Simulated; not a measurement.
**The cluster PbI2: a spread of methods and bases**

How do the results and run time of the cluster PbI2 respond when the settings are drawn wide?

Program: an electronic-structure code, Gaussian basis. Level of theory: the settings change from run to run. These are calculated values, not measurements.

## 1. The molecule

The structure was relaxed beforehand with PBE0-D4/def2-SVP. Pb, I take a core potential in def2 sets; no spin-orbit term is included.

3 atoms, charge 0, spin multiplicity 1.

Atoms are counted from 1 here; the program's logs count them from 0.

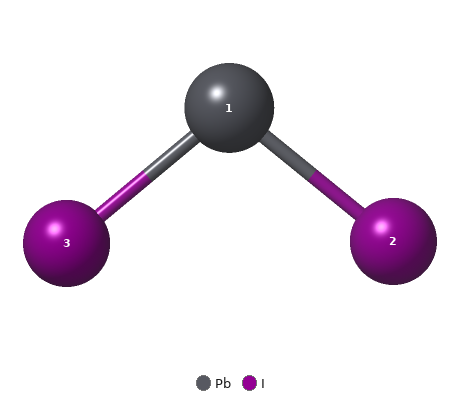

The geometry (lead dark grey, iodine purple); atoms are numbered from 1 in the order of the file.

## 2. r2SCAN/def2-SVPD

This run has unrestricted orbitals, atoms shaken by 0.03 Å.

The input, in.yaml:

```yaml
crystal:
  periodic: [false, false, false]
  atoms:
    - {symbol: Pb, position_ang: [0.113751, 0.540858, 1.084346]}
    - {symbol: I, position_ang: [-2.055805, -0.987165, -0.049653]}
    - {symbol: I, position_ang: [1.968123, 0.392560, -1.079181]}
basis:
  gaussian: {orbitals: def2-SVPD}
magnetization: {spin_polarized: true, initial_magnetization: 0}
hamiltonian: {xc: {name: r2SCAN}}
scf: {omitted_lower_state_checks: [starts]}
output: {forces: true}
```

Started as:

```sh
> dft run in.yaml --threads 4 --pin off --events-out ev --progress --plain --max-ram 3916MiB
```

The log of the run:

```text
Functional definition: r2SCAN
  name "r2SCAN"
  cite "Furness, Kaplan, Ning, Perdew & Sun, J. Phys. Chem. Lett. 11, 8208 (2020) doi:10.1021/acs.jpclett.0c02405"
  cite "Furness, Kaplan, Ning, Perdew & Sun, J. Phys. Chem. Lett. 11, 9248 (2020) doi:10.1021/acs.jpclett.0c03077"
  parent r2scan
  parameter k0 = 0.174
  parameter k1 = 0.065
  parameter a1 = 4.9479
  exchange = r2scan_x(k0 = k0, k1 = k1, a1 = a1)
  correlation = r2scan_c
these checks for a lower state are left out or cut short: starts
1105 factors; their error is unknown
mean field evaluation 1: about -21460.7686 eV, gradient 1.2e1 eV
mean field evaluation 2: about -21447.8163 eV, gradient 4.2e1 eV
mean field evaluation 4: about -21462.1213 eV, gradient 2.0e0 eV
mean field evaluation 8: about -21462.1522 eV, gradient 2.6e-2 eV
mean field evaluation 16: about -21462.1402 eV, gradient 1.3e-5 eV
mean field -21462.14017966 eV, -788.7191040414 hartree, gradient 1.3e-5 eV, S^2 0.000000; 0 other end points of the search recorded, 0 dependent functions left out
the calculation of the forces begins
reference -21462.14022146 eV, -788.7191055774 hartree; 36, 36 occupied and 66, 66 virtual orbitals, 1105 factors
Total energy: -21462.14022146 eV, -788.7191055774 hartree
Atom 0 at     0.113751     0.540858     1.084346 Å, force    -0.167558    -0.205774    -0.276629 eV/Å
Atom 1 at    -2.055805    -0.987165    -0.049653 Å, force     0.222768     0.177386     0.160576 eV/Å
Atom 2 at     1.968123     0.392560    -1.079181 Å, force    -0.055210     0.028388     0.116054 eV/Å
Dipole moment:     0.095586     0.374636     0.711947 e Å
Checks for a lower state left out: starts
```

Run time: 5.5 s. Hardware: 4 threads of Arm Neoverse V1, shared host.

Largest force 0.383 eV/Å, dipole 3.89 D, ⟨S²⟩ 0.000.

## 3. B3LYP5/def2-mTZVP

The input, in.yaml:

```yaml
crystal:
  periodic: [false, false, false]
  atoms:
    - {symbol: Pb, position_ang: [0.106178, 0.544303, 1.061650]}
    - {symbol: I, position_ang: [-2.054293, -0.948106, 0.015895]}
    - {symbol: I, position_ang: [1.948105, 0.403803, -1.077555]}
basis:
  gaussian: {orbitals: def2-mTZVP}
hamiltonian: {xc: {name: B3LYP5}}
```

Same command.

The log of the run (excerpt; [...] marks lines left out):

```text
Functional definition: B3LYP5
  name "B3LYP5"
  cite "Stephens, Devlin, Chabalowski & Frisch, J. Phys. Chem. 98, 11623 (1994) doi:10.1021/j100096a001"
  cite "Becke, Phys. Rev. A 38, 3098 (1988) doi:10.1103/PhysRevA.38.3098"
  cite "Lee, Yang & Parr, Phys. Rev. B 37, 785 (1988) doi:10.1103/PhysRevB.37.785"
  cite "Vosko, Wilk & Nusair, Can. J. Phys. 58, 1200 (1980) doi:10.1139/p80-159"
[...]
1085 factors; integrals over basis functions are off by at most 1.4e-4 eV
[...]
mean field -21448.54384872 eV, -788.2194480953 hartree, gradient 6.1e-5 eV, S^2 0.000000; 0 other end points of the search recorded, 0 dependent functions left out
reference -21448.54406399 eV, -788.2194560062 hartree; 36, 36 occupied and 72, 72 virtual orbitals, 1085 factors
Total energy: -21448.54406399 eV, -788.2194560062 hartree
```

Run time: 1.7 s. Hardware: 4 threads of Arm Neoverse V1, shared host.

## 4. B3LYP/def2-mTZVP

This run has charge +1, multiplicity 2, atoms shaken by 0.15 Å, D3(BJ) with three-body dispersion, the search for lower states set to light.

The input, in.yaml:

```yaml
crystal:
  periodic: [false, false, false]
  atoms:
    - {symbol: Pb, position_ang: [0.384962, 0.272390, 1.253726]}
    - {symbol: I, position_ang: [-2.081275, -1.278190, 0.062188]}
    - {symbol: I, position_ang: [1.926097, 0.237190, -1.073935]}
basis:
  gaussian: {orbitals: def2-mTZVP}
total_charge: 1
magnetization: {spin_polarized: true, initial_magnetization: 1}
hamiltonian: {xc: {name: B3LYP}, dispersion: d3bjatm}
scf: {lower_state_search: light}
output: {forces: true}
```

The command is unchanged.

The log of the run (excerpt; [...] marks lines left out):

```text
Functional definition: B3LYP
  name "B3LYP"
  cite "Stephens, Devlin, Chabalowski & Frisch, J. Phys. Chem. 98, 11623 (1994) doi:10.1021/j100096a001"
  cite "Becke, Phys. Rev. A 38, 3098 (1988) doi:10.1103/PhysRevA.38.3098"
  cite "Lee, Yang & Parr, Phys. Rev. B 37, 785 (1988) doi:10.1103/PhysRevB.37.785"
  cite "Vosko, Wilk & Nusair, Can. J. Phys. 58, 1200 (1980) doi:10.1139/p80-159"
[...]
1085 factors; integrals over basis functions are off by at most 1.7e-4 eV
[...]
mean field -21447.04224487 eV, -788.1642651715 hartree, gradient 1.7e-6 eV, S^2 0.755078; 9 other end points of the search recorded, 0 dependent functions left out
[...]
reference -21447.04246949 eV, -788.1642734262 hartree; 36, 35 occupied and 72, 73 virtual orbitals, 1085 factors
Total energy: -21447.30089929 eV, -788.1737705463 hartree
Atom 0 at     0.384962     0.272390     1.253726 Å, force    -0.315083    -0.049297     0.303043 eV/Å
Atom 1 at    -2.081275    -1.278190     0.062188 Å, force     0.407385     0.175778    -0.049026 eV/Å
Atom 2 at     1.926097     0.237190    -1.073935 Å, force    -0.092302    -0.126481    -0.254017 eV/Å
Dipole moment:    -0.104597     0.135580     0.565484 e Å
```

Run time: 20 s. Hardware: 4 threads of Arm Neoverse V1, shared host.

Largest force 0.446 eV/Å, ⟨S²⟩ 0.755.

## 5. PBE/def2-TZVPP

Set apart from the defaults: density fitting with def2-universal-jkfit, a point charge of 0.50 e beside it, D4 dispersion, relativity set to none, the search for lower states set to off.

The input, in.yaml:

```yaml
crystal:
  periodic: [false, false, false]
  atoms:
    - {symbol: Pb, position_ang: [0.106178, 0.544303, 1.061650]}
    - {symbol: I, position_ang: [-2.054293, -0.948106, 0.015895]}
    - {symbol: I, position_ang: [1.948105, 0.403803, -1.077555]}
basis:
  gaussian: {orbitals: def2-TZVPP, fitting: {mean_field: def2-universal-jkfit}, point_charges: [{charge: 0.50, position_ang: [6.069, 0.598, -0.399]}]}
hamiltonian: {xc: {name: PBE}, dispersion: d4, pseudopotentials: {relativity: none}}
scf: {lower_state_search: off}
output: {forces: true}
```

Same command.

The log of the run (excerpt; [...] marks lines left out):

```text
Functional definition: PBE
  name "PBE"
  cite "Perdew, Burke & Ernzerhof, Phys. Rev. Lett. 77, 3865 (1996) doi:10.1103/PhysRevLett.77.3865"
  parent pbe
[...]
687 factors; integrals over basis functions are off by at most 5.5e-1 eV
[...]
mean field -21454.33386515 eV, -788.4322272746 hartree, gradient 4.2e-6 eV, S^2 0.000000; 0 other end points of the search recorded, 0 dependent functions left out
[...]
reference -21454.33389972 eV, -788.4322285448 hartree; 36, 36 occupied and 114, 114 virtual orbitals, 687 factors
Total energy: -21454.47072336 eV, -788.4372567210 hartree
Atom 0 at     0.106178     0.544303     1.061650 Å, force    -0.288682    -0.036470     0.190359 eV/Å
Atom 1 at    -2.054293    -0.948106     0.015895 Å, force     0.102639     0.061130     0.026589 eV/Å
Atom 2 at     1.948105     0.403803    -1.077555 Å, force     0.268206    -0.020344    -0.191706 eV/Å
Dipole moment:    -0.287675     0.268673     0.709120 e Å
Checks for a lower state left out: stability, starts, cluster_reference, orbital_swaps, neighbouring_geometries, increment
```

Wall time 1 s (4 threads of Arm Neoverse V1, shared host).

Largest force 0.348 eV/Å, dipole 3.90 D.

## 6. The runs in one table

| level | charge | multiplicity | geometry | functions | energy (eV) | time |
| --- | --- | --- | --- | --- | --- | --- |
| r2SCAN/def2-SVPD | 0 | 1 | shaken | 102 | -21462.140 | 5.5 s |
| B3LYP5/def2-mTZVP | 0 | 1 | relaxed | 108 | -21448.544 | 1.7 s |
| B3LYP/def2-mTZVP | 1 | 2 | shaken | 108 | -21447.301 | 20 s |
| PBE/def2-TZVPP | 0 | 1 | relaxed, point charge | 150 | -21454.471 | 1 s |

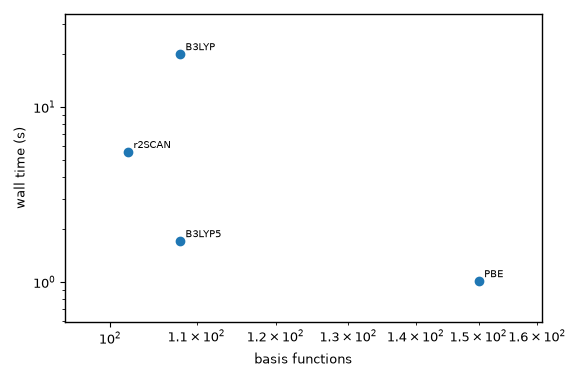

Wall time against the number of basis functions (shared host).

## 7. Outcome

```
quantity                   value
    runs                       4
quickest     PBE/def2-TZVPP, 1 s
 slowest  B3LYP/def2-mTZVP, 20 s
```

**Reading.** The runs differ in state or geometry as well as level, so their energies can't be set against each other. Run time spans a factor of 20, from PBE/def2-TZVPP to B3LYP/def2-mTZVP. The jobs differ in tasks and options as well as level.
